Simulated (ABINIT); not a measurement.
# LiHF2: electron–phonon self-energy of the band edges in ABINIT, part 2 of 3

How far do phonons shift the band edges of LiHF2, and how fast does the sum over wavevectors converge?

ABINIT 10.8.3; DFT LDA, scalar-relativistic, plane waves, PseudoDojo norm-conserving pseudopotentials.

So far. Step 3 (Ground state): The run ends at a pressure of -0.02 GPa. Step 4 (Linear response on the coarse mesh): The principal values of the ε∞ are 1.90, 1.90 and 2.17. The relaxed cell has a = 2.881, c = 12.970 Å (conventional setting).

**7. The electron–phonon self-energy, k-mesh 6×6×6, fine mesh 6×6×6**

A denser mesh for the sum, with the potentials interpolated from the coarse one.

eph_q6.abi reads:

```
# electron-phonon self-energy
optdriver 7
eph_task 4
getddb_filepath "merged_DDB"
getdvdb_filepath "merged_DVDB"
getwfk_filepath "nscf6_19o_WFK"
getpot_filepath "gso_POT"
ddb_ngqpt 3 3 3
eph_ngqpt_fine 6 6 6
eph_stern 1
eph_intmeth 1
zcut 0.01 eV
tmesh 0.0 100.0 9
gw_qprange 0
symsigma 1
eph_frohl_ntheta 12
nfreqsp 241
freqspmax 2.4 eV
prtphdos 0
mixprec 1
boxcutmin 1.1
tolwfr 1.0d-14

# basis, mesh and filling
ecut 42.0
ngkpt 6 6 6
nshiftk 1
shiftk 0.0 0.0 0.0
istwfk *1
occopt 1
nband 19
nstep 100
diemac 9.0
prtebands 0
prtgsr 0

# cell and atoms
acell 3*1.0 Angstrom
rprim 
    1.440717134 0.8317984251 4.323192247
    -1.440717134 0.8317984251 4.323192247
    0.0 -1.66359685 4.323192247
ntypat 3
znucl 3 1 9
natom 4
typat 1 2 3 3
xred 
    0.0 0.0 0.0
    0.5 0.5 0.5
    0.4125512233 0.4125512233 0.4125512233
    0.5874487767 0.5874487767 0.5874487767
pp_dirpath "./pseudo"
pseudos "Li.upf, H.upf, F.upf"
```

Command:

```sh
$ OMP_NUM_THREADS=1 mpirun -n 8 abinit eph_q6.abi > eph_q6.log
```

Numbers of over 12 decimals in the logs are rounded to 6 here.

What it wrote:

```text
- input  file    -> eph_q6.abi
- output file    -> eph_q6.abo
- root for input  files -> eph_q6i
- root for output files -> eph_q6o

 Symmetries : space group R-3 m (#166); Bravais hR (rhombohedral)
================================================================================
 Values of the parameters that define the memory need of the present run
     intxc =       0    ionmov =       0      iscf =       7    lmnmax =       5
     lnmax =       5     mgfft =      30  mpssoang =       3    mqgrid =    3001
[...]
typat      1  2  3  3
           xangst      0.0000000000E+00  0.0000000000E+00  0.0000000000E+00
[...]
xcart      0.0000000000E+00  0.0000000000E+00  0.0000000000E+00
[...]
xred      0.0000000000E+00  0.0000000000E+00  0.0000000000E+00
[...]
4.1255122330E-01  4.1255122330E-01  4.1255122330E-01
                       5.8744877670E-01  5.8744877670E-01  5.8744877670E-01
             zcut      3.67493222E-04 Hartree
            znucl        3.00000    1.00000    9.00000

================================================================================
```

It took 9.7 s on 8 MPI ranks of Arm Neoverse V2, shared host; peak memory 0.13 GiB; 77 s of CPU time.

Bands 1 to 9 are filled; E_QP and Z are left blank where the level sits near a pole and the linearised equation fails. Self energy, by row:

```
T (K)   k1   k2   k3  band  E_KS (eV)  E_QP (eV)  E_QP - E_KS (eV)  Re Sigma(E_KS) (eV)  Im Sigma(E_KS) (eV)      Z  Fan-Migdal (eV)  Debye-Waller (eV)
    0  0.5  0.5  0.5     8     -2.472          -                 -                 1.08               -0.025      -            -9.78              10.86
    0  0.5  0.5  0.5     9     -2.472          -                 -                 1.08               -0.025      -            -9.78              10.86
    0  0.5  0.5  0.5    10      6.667          -                 -               -0.714               -0.063      -           -2.079              1.365
  300  0.5  0.5  0.5     8     -2.472          -                 -                1.167               -0.049      -           -38.52              39.68
  300  0.5  0.5  0.5     9     -2.472          -                 -                1.167               -0.049      -           -38.52              39.68
  300  0.5  0.5  0.5    10      6.667          -                 -               -0.719               -0.085      -           -5.108              4.389
  600  0.5  0.5  0.5     8     -2.472          -                 -                1.344               -0.111      -           -75.65              76.99
  600  0.5  0.5  0.5     9     -2.472          -                 -                1.344               -0.111      -           -75.65              76.99
  600  0.5  0.5  0.5    10      6.667          -                 -               -0.768               -0.131      -           -9.209              8.442
    0    0    0    0     8     -2.694          -                 -                0.749               -0.452      -           -9.888              10.64
    0    0    0    0     9     -2.694          -                 -                0.749               -0.452      -           -9.888              10.64
    0    0    0    0    10      5.827      5.323            -0.504               -0.628               -0.002  0.803           -1.796              1.168
  300    0    0    0     8     -2.694          -                 -                0.822               -0.503      -           -38.05              38.87
  300    0    0    0     9     -2.694          -                 -                0.822               -0.503      -           -38.05              38.87
  300    0    0    0    10      5.827      5.306            -0.521               -0.683               -0.003  0.763           -3.842              3.158
  600    0    0    0     8     -2.694          -                 -                0.978               -0.687      -           -74.43              75.41
  600    0    0    0     9     -2.694          -                 -                0.978               -0.687      -           -74.43              75.41
  600    0    0    0    10      5.827      5.275            -0.552               -0.812               -0.005   0.68           -6.741              5.929
```

Non-adiabatic Allen-Heine-Cardona theory, fixed cell. Shift of the fundamental gap, on the mass shell against temperature:

```
temperature (K)  shift of the fundamental gap, on the mass shell (meV)
              0                                                  -1708
            100                                                  -1722
            200                                                  -1774
            300                                                  -1850
            400                                                  -1941
            500                                                  -2044
            600                                                  -2156
            700                                                  -2275
            800                                                  -2400
```

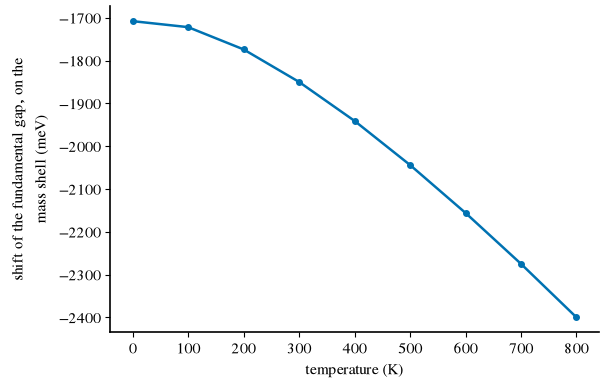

Shift of the fundamental gap, on the mass shell, plotted against temperature.

On the mass shell the zero-point shift moves by +556 meV from the mesh before. The band edge has moved to another point of the mesh, so part of the change comes from another state.

**8. Self-energy, k-mesh 9×9×9, fine mesh 9×9×9**

A denser mesh for the sum, with the potentials interpolated from the coarse one.

eph_q9.abi, as its differences from eph_q6.abi of step 7:

```diff
@@ -5,6 +5,6 @@
 getdvdb_filepath "merged_DVDB"
-getwfk_filepath "nscf6_19o_WFK"
+getwfk_filepath "nscf9_19o_WFK"
 getpot_filepath "gso_POT"
 ddb_ngqpt 3 3 3
-eph_ngqpt_fine 6 6 6
+eph_ngqpt_fine 9 9 9
 eph_stern 1
@@ -25,3 +25,3 @@
 ecut 42.0
-ngkpt 6 6 6
+ngkpt 9 9 9
 nshiftk 1
```

Command:

```sh
$ OMP_NUM_THREADS=1 mpirun -n 8 abinit eph_q9.abi > eph_q9.log
```

What it wrote:

```text
- input  file    -> eph_q9.abi
- output file    -> eph_q9.abo
- root for input  files -> eph_q9i
- root for output files -> eph_q9o

 Symmetries : space group R-3 m (#166); Bravais hR (rhombohedral)
================================================================================
 Values of the parameters that define the memory need of the present run
     intxc =       0    ionmov =       0      iscf =       7    lmnmax =       5
     lnmax =       5     mgfft =      30  mpssoang =       3    mqgrid =    3001
[...]
typat      1  2  3  3
           xangst      0.0000000000E+00  0.0000000000E+00  0.0000000000E+00
[...]
xcart      0.0000000000E+00  0.0000000000E+00  0.0000000000E+00
[...]
xred      0.0000000000E+00  0.0000000000E+00  0.0000000000E+00
[...]
4.1255122330E-01  4.1255122330E-01  4.1255122330E-01
                       5.8744877670E-01  5.8744877670E-01  5.8744877670E-01
             zcut      3.67493222E-04 Hartree
            znucl        3.00000    1.00000    9.00000

================================================================================
```

Wall time 37 s (8 MPI ranks); peak memory 0.17 GiB.

Bands 1 to 9 are filled; E_QP and Z are left blank where the level sits near a pole and the linearised equation fails. Self energy, by row:

```
T (K)      k1      k2      k3  band  E_KS (eV)  E_QP (eV)  E_QP - E_KS (eV)  Re Sigma(E_KS) (eV)  Im Sigma(E_KS) (eV)      Z  Fan-Migdal (eV)  Debye-Waller (eV)
    0  0.4444  0.4444  0.3333     9     -2.475          -                 -                 1.02                -0.03      -           -9.793              10.81
    0  0.4444  0.4444  0.3333    10      7.008          -                 -               -0.559               -0.179      -           -2.539               1.98
  300  0.4444  0.4444  0.3333     9     -2.475          -                 -                1.122               -0.061      -           -36.21              37.33
  300  0.4444  0.4444  0.3333    10      7.008          -                 -               -0.563                -0.21      -           -6.933              6.369
  600  0.4444  0.4444  0.3333     9     -2.475          -                 -                1.366               -0.159      -           -70.92              72.28
  600  0.4444  0.4444  0.3333    10      7.008          -                 -               -0.575               -0.285      -           -12.83              12.26
    0       0       0       0     8     -2.694          -                 -                1.091               -0.418      -           -9.487              10.58
    0       0       0       0     9     -2.694          -                 -                1.091               -0.418      -           -9.487              10.58
    0       0       0       0    10      5.827      5.421            -0.406               -0.561               -0.004  0.724           -1.729              1.168
  300       0       0       0     8     -2.694          -                 -                1.149               -0.517      -           -35.37              36.52
  300       0       0       0     9     -2.694          -                 -                1.149               -0.517      -           -35.37              36.52
  300       0       0       0    10      5.827      5.428            -0.399               -0.624               -0.006   0.64           -3.699              3.076
  600       0       0       0     8     -2.694          -                 -                 1.28               -0.822      -           -69.44              70.72
  600       0       0       0     9     -2.694          -                 -                 1.28               -0.822      -           -69.44              70.72
  600       0       0       0    10      5.827          -                 -               -0.782               -0.013      -           -6.545              5.763
```

Non-adiabatic Allen-Heine-Cardona theory, fixed cell. Table of shift of the fundamental gap, on the mass shell by temperature:

```csv
temperature (K),"shift of the fundamental gap, on the mass shell (meV)"
0,-1581
100,-1594
200,-1651
300,-1746
400,-1864
500,-2000
600,-2148
700,-2305
800,-2469
```

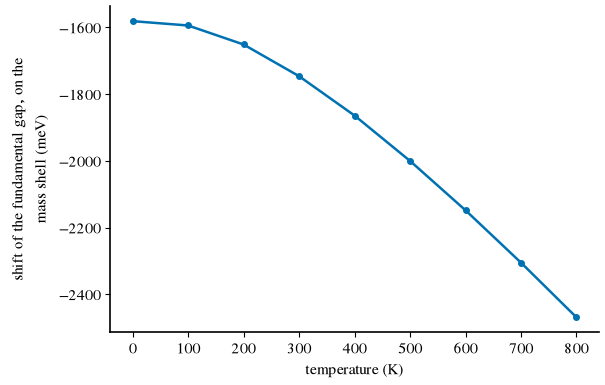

Shift of the fundamental gap, on the mass shell against temperature.

On the mass shell the zero-point shift moves by +127 meV from the mesh before. The band edge has moved to another point of the mesh, so part of the change comes from another state.

**9. The electron–phonon self-energy, k-mesh 12×12×12, fine mesh 12×12×12**

A denser mesh for the sum, with the potentials interpolated from the coarse one.

eph_q12.abi, as its differences from eph_q9.abi of step 8:

```diff
@@ -5,6 +5,6 @@
 getdvdb_filepath "merged_DVDB"
-getwfk_filepath "nscf9_19o_WFK"
+getwfk_filepath "nscf12_19o_WFK"
 getpot_filepath "gso_POT"
 ddb_ngqpt 3 3 3
-eph_ngqpt_fine 9 9 9
+eph_ngqpt_fine 12 12 12
 eph_stern 1
@@ -25,3 +25,3 @@
 ecut 42.0
-ngkpt 9 9 9
+ngkpt 12 12 12
 nshiftk 1
```

Command:

```sh
$ OMP_NUM_THREADS=1 mpirun -n 8 abinit eph_q12.abi > eph_q12.log
```

What it wrote:

```text
- input  file    -> eph_q12.abi
- output file    -> eph_q12.abo
- root for input  files -> eph_q12i
- root for output files -> eph_q12o

 Symmetries : space group R-3 m (#166); Bravais hR (rhombohedral)
================================================================================
 Values of the parameters that define the memory need of the present run
     intxc =       0    ionmov =       0      iscf =       7    lmnmax =       5
     lnmax =       5     mgfft =      30  mpssoang =       3    mqgrid =    3001
[...]
typat      1  2  3  3
           xangst      0.0000000000E+00  0.0000000000E+00  0.0000000000E+00
[...]
xcart      0.0000000000E+00  0.0000000000E+00  0.0000000000E+00
[...]
xred      0.0000000000E+00  0.0000000000E+00  0.0000000000E+00
[...]
4.1255122330E-01  4.1255122330E-01  4.1255122330E-01
                       5.8744877670E-01  5.8744877670E-01  5.8744877670E-01
             zcut      3.67493222E-04 Hartree
            znucl        3.00000    1.00000    9.00000

================================================================================
```

Run time: 80 s. Hardware: 8 MPI ranks; peak memory 0.26 GiB; 11 min of CPU time.

Bands 1 to 9 are filled; E_QP and Z are left blank where the level sits near a pole and the linearised equation fails. Self energy, by row:

```
T (K)      k1      k2      k3  band  E_KS (eV)  E_QP (eV)  E_QP - E_KS (eV)  Re Sigma(E_KS) (eV)  Im Sigma(E_KS) (eV)      Z  Fan-Migdal (eV)  Debye-Waller (eV)
    0  0.4167  0.4167  0.3333     9     -2.472          -                 -                1.005               -0.032      -           -9.797               10.8
    0  0.4167  0.4167  0.3333    10      6.815          -                 -               -0.548               -0.303      -           -2.321              1.773
  300  0.4167  0.4167  0.3333     9     -2.472          -                 -                1.119               -0.084      -           -35.54              36.66
  300  0.4167  0.4167  0.3333    10      6.815          -                 -               -0.576               -0.344      -           -6.202              5.626
  600  0.4167  0.4167  0.3333     9     -2.472      -1.55             0.922                1.401               -0.256  0.658           -69.54              70.94
  600  0.4167  0.4167  0.3333    10      6.815          -                 -               -0.651               -0.483      -           -11.46              10.81
    0       0       0       0     8     -2.694          -                 -                    1               -0.314      -           -9.565              10.56
    0       0       0       0     9     -2.694          -                 -                    1               -0.314      -           -9.565              10.56
    0       0       0       0    10      5.827      5.474            -0.353               -0.535               -0.005   0.66           -1.704              1.169
  300       0       0       0     8     -2.694          -                 -                1.063               -0.389      -           -34.79              35.86
  300       0       0       0     9     -2.694          -                 -                1.063               -0.389      -           -34.79              35.86
  300       0       0       0    10      5.827      5.371            -0.456                -0.59               -0.016  0.773            -3.66               3.07
  600       0       0       0     8     -2.694          -                 -                1.198               -0.615      -           -68.18              69.38
  600       0       0       0     9     -2.694          -                 -                1.198               -0.615      -           -68.18              69.38
  600       0       0       0    10      5.827          -                 -               -0.714               -0.061      -           -6.465              5.751
```

Non-adiabatic Allen-Heine-Cardona theory, fixed cell. Shift of the fundamental gap, on the mass shell against temperature:

```
temperature (K)  shift of the fundamental gap, on the mass shell (meV)
              0                                                  -1540
            100                                                  -1554
            200                                                  -1614
            300                                                  -1709
            400                                                  -1830
            500                                                  -1966
            600                                                  -2115
            700                                                  -2273
            800                                                  -2439
```

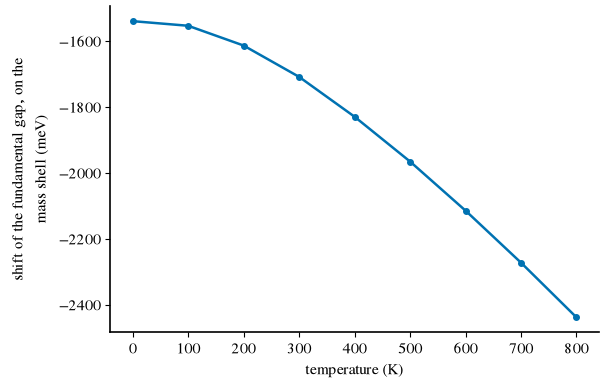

Shift of the fundamental gap, on the mass shell, plotted against temperature.

On the mass shell the zero-point shift moves by +41 meV from the mesh before. The band edge has moved to another point of the mesh, so part of the change comes from another state.

**10. Bands for the sum, k-mesh 18×18×18**

The geometry of step 5 again, with the k-mesh changed.

nscf18_19.abi reads:

```
# bands on the mesh of the sum
iscf -2
getden_filepath "gso_DEN"
tolwfr 1.0d-16
nbdbuf 4
prtwf 1

# basis, mesh and filling
ecut 42.0
ngkpt 18 18 18
nshiftk 1
shiftk 0.0 0.0 0.0
istwfk *1
occopt 1
nband 23
nstep 100
diemac 9.0
prtebands 0
prtgsr 0

# cell and atoms
acell 3*1.0 Angstrom
rprim 
    1.440717134 0.8317984251 4.323192247
    -1.440717134 0.8317984251 4.323192247
    0.0 -1.66359685 4.323192247
ntypat 3
znucl 3 1 9
natom 4
typat 1 2 3 3
xred 
    0.0 0.0 0.0
    0.5 0.5 0.5
    0.4125512233 0.4125512233 0.4125512233
    0.5874487767 0.5874487767 0.5874487767
pp_dirpath "./pseudo"
pseudos "Li.upf, H.upf, F.upf"
```

The mesh is denser.

Command:

```sh
$ OMP_NUM_THREADS=1 mpirun -n 8 abinit nscf18_19.abi > nscf18_19.log
```

What it wrote:

```text
- input  file    -> nscf18_19.abi
- output file    -> nscf18_19.abo
- root for input  files -> nscf18_19i
- root for output files -> nscf18_19o

 Symmetries : space group R-3 m (#166); Bravais hR (rhombohedral)
================================================================================
 Values of the parameters that define the memory need of the present run
     intxc =       0    ionmov =       0      iscf =      -2    lmnmax =       5
     lnmax =       5     mgfft =      54  mpssoang =       3    mqgrid =    3001
[...]
[...]
                       outvars : Printing only first  50 k-points.
           xangst      0.0000000000E+00  0.0000000000E+00  0.0000000000E+00
[...]
xcart      0.0000000000E+00  0.0000000000E+00  0.0000000000E+00
[...]
xred      0.0000000000E+00  0.0000000000E+00  0.0000000000E+00
[...]
4.1255122330E-01  4.1255122330E-01  4.1255122330E-01
                       5.8744877670E-01  5.8744877670E-01  5.8744877670E-01
            znucl        3.00000    1.00000    9.00000

================================================================================
```

Wall time 2.1 min (8 MPI ranks); peak memory 0.15 GiB; 17 min of CPU time.

Numbers from this step:

| Property | Result |
| --- | --- |
| gap on the mesh of this run | 8.298 eV |

[end of part 2 of 3]

[Launcher and loader lines and one remark on files are left out of these logs.]

[Logs are printed without paths, hosts, clocks, repeated set-up lines and the standing remarks that a program may print on its own settings, such as how far it seeks lower states.]

[Hosts, paths, dates, database ids (printed as entryN), source tags and the programs' standing remarks are cut or masked in the printed files.]
